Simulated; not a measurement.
## Run report: C₂H₃ClCuN, single-point calculation

- system: C₂H₃ClCuN
- method: RKS PBE-D4/def2-TZVP

The geometry comes from this level: B3LYP-D4/def2-SVP. Figures and captions count atoms from 1; the log counts them from 0 in places.

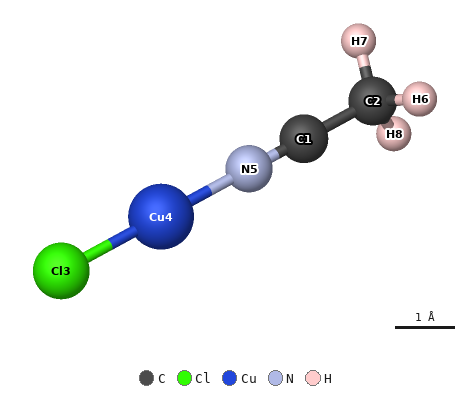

*The structure (ball-and-stick view, seen at a tilt; atoms are numbered from 1 in the order of the input). Sticks mark near contacts.*

Bond lengths as drawn: Cl–Cu 2.10 Å, Cu–N 1.85 Å, C–C 1.45 Å, C–H 1.10 Å and C–N 1.16 Å.

The input
```yaml
crystal:
  periodic: [false, false, false]
  atoms:
    - {symbol: C, position_ang: [-0.000438, -0.000661, 0.292360]}
    - {symbol: C, position_ang: [0.004682, -0.006673, 1.745524]}
    - {symbol: Cl, position_ang: [-0.010373, 0.017392, -4.821726]}
    - {symbol: Cu, position_ang: [-0.007802, 0.010647, -2.718057]}
    - {symbol: N, position_ang: [-0.004177, 0.004036, -0.864859]}
    - {symbol: H, position_ang: [0.267547, 0.992417, 2.125491]}
    - {symbol: H, position_ang: [0.741902, -0.735022, 2.116578]}
    - {symbol: H, position_ang: [-0.991321, -0.282137, 2.124689]}
basis:
  gaussian: {orbitals: def2-TZVP, initial_orbitals: start.molden}
hamiltonian: {xc: pbe, dispersion: d4}
scf: {omitted_lower_state_checks: [starts]}
output: {forces: true, orbitals: {seedname: orbitals}}
```

Hardware: 2 threads of Arm Neoverse V1, 23 GiB of memory available, shared host.

Launched with:
```bash
dft run in.yaml --threads 2 --pin off --events-out ev --progress --plain --max-ram 4352MiB
```

The program's output
```
Functional definition: PBE
  name "PBE"
  cite "Perdew, Burke & Ernzerhof, Phys. Rev. Lett. 77, 3865 (1996) doi:10.1103/PhysRevLett.77.3865"
  parent pbe
  parameter kappa = 0.804
  parameter beta = 0.06672455060314922
  exchange = pbe_x(kappa = kappa, mu = beta*pi^2/3)
  correlation = pbe_c(beta = beta)
these checks for a lower state are left out or cut short: starts
1356 factors; their error is unknown
mean field evaluation 1: about -60764.0346 eV, gradient 1.3e1 eV
mean field evaluation 2: about -60764.2348 eV, gradient 6.5e-1 eV
mean field evaluation 4: about -60764.1874 eV, gradient 3.4e-1 eV
mean field evaluation 8: about -60764.1875 eV, gradient 7.3e-6 eV
mean field -60764.18753945 eV, -2233.0427046291 hartree, gradient 7.3e-6 eV, S^2 0.000000; 0 other end points of the search recorded, 0 dependent functions left out
the calculation of the forces begins
reference -60764.18758797 eV, -2233.0427064124 hartree; 34, 34 occupied and 159, 159 virtual orbitals, 1356 factors
Total energy: -60764.34371702 eV, -2233.0484440492 hartree
Atom 0 at    -0.000438    -0.000661     0.292360 Å, force     0.002769    -0.003007     0.753092 eV/Å
Atom 1 at     0.004682    -0.006673     1.745524 Å, force    -0.001056     0.000631    -0.178993 eV/Å
Atom 2 at    -0.010373     0.017392    -4.821726 Å, force     0.000114    -0.000879     0.327661 eV/Å
Atom 3 at    -0.007802     0.010647    -2.718057 Å, force     0.000804    -0.001186     0.248537 eV/Å
Atom 4 at    -0.004177     0.004036    -0.864859 Å, force    -0.002432     0.004096    -1.105996 eV/Å
Atom 5 at     0.267547     0.992417     2.125491 Å, force    -0.012338    -0.046440    -0.014951 eV/Å
Atom 6 at     0.741902    -0.735022     2.116578 Å, force    -0.034443     0.033886    -0.014440 eV/Å
Atom 7 at    -0.991321    -0.282137     2.124689 Å, force     0.046582     0.012898    -0.014909 eV/Å
Dipole moment:     0.004864    -0.007822     2.143680 e Å
Checks for a lower state left out: starts
```

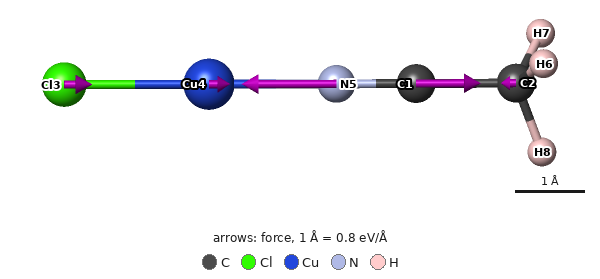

*Forces on the atoms as pink arrows (ball-and-stick view, seen at a tilt; atoms are numbered from 1 in the order of the input); the smallest are left out.*

The largest act on N5 (1.11 eV/Å); C1 (0.75 eV/Å). The geometry is not a stationary point of this energy.

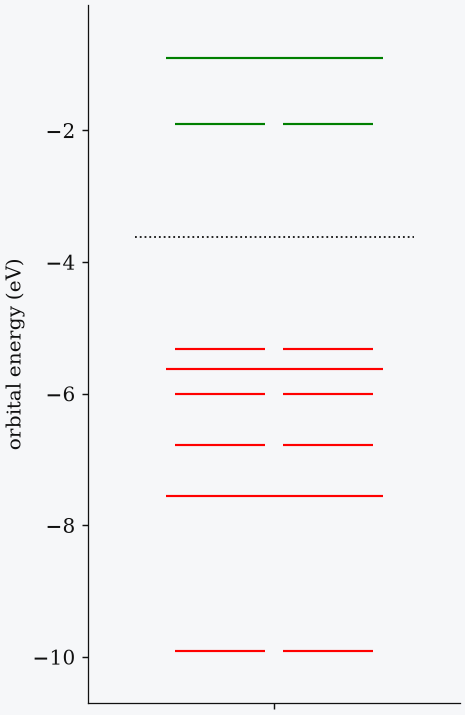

*Orbital energies near the frontier; the dotted line parts filled from empty levels, and levels within 0.02 eV of each other stand side by side.*

Highest filled −5.33 eV, lowest empty −1.91 eV, 3.42 eV apart.

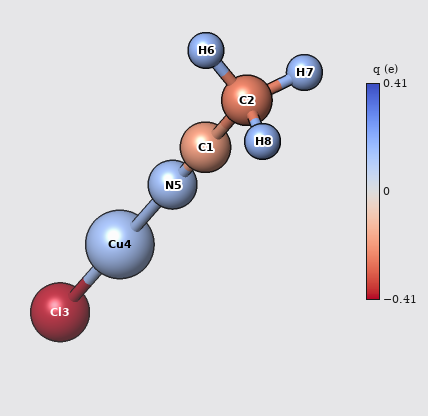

*Mulliken charges, as the colour of each atom (ball-and-stick view, seen at a tilt; atoms are numbered from 1 in the order of the input).*

By element: C −0.25 to −0.19, Cl −0.39, Cu +0.15, N +0.16 and H +0.18 e.

Key numbers

| quantity | value |
| --- | --- |
| outcome | converged |
| total energy | −60764.3437 eV |
| mean-field energy | −60764.1876 eV |
| dispersion energy | −0.1561 eV |
| SCF solution under orbital rotations | stable |
| HOMO | −5.33 eV |
| LUMO | −1.91 eV |
| largest force (length of the vector) | 1.106 eV/Å |
| dipole moment | 10.30 D |
| wall time | 4.3 s (CPU time 8.3 s) |
| peak memory | 0.24 GiB |
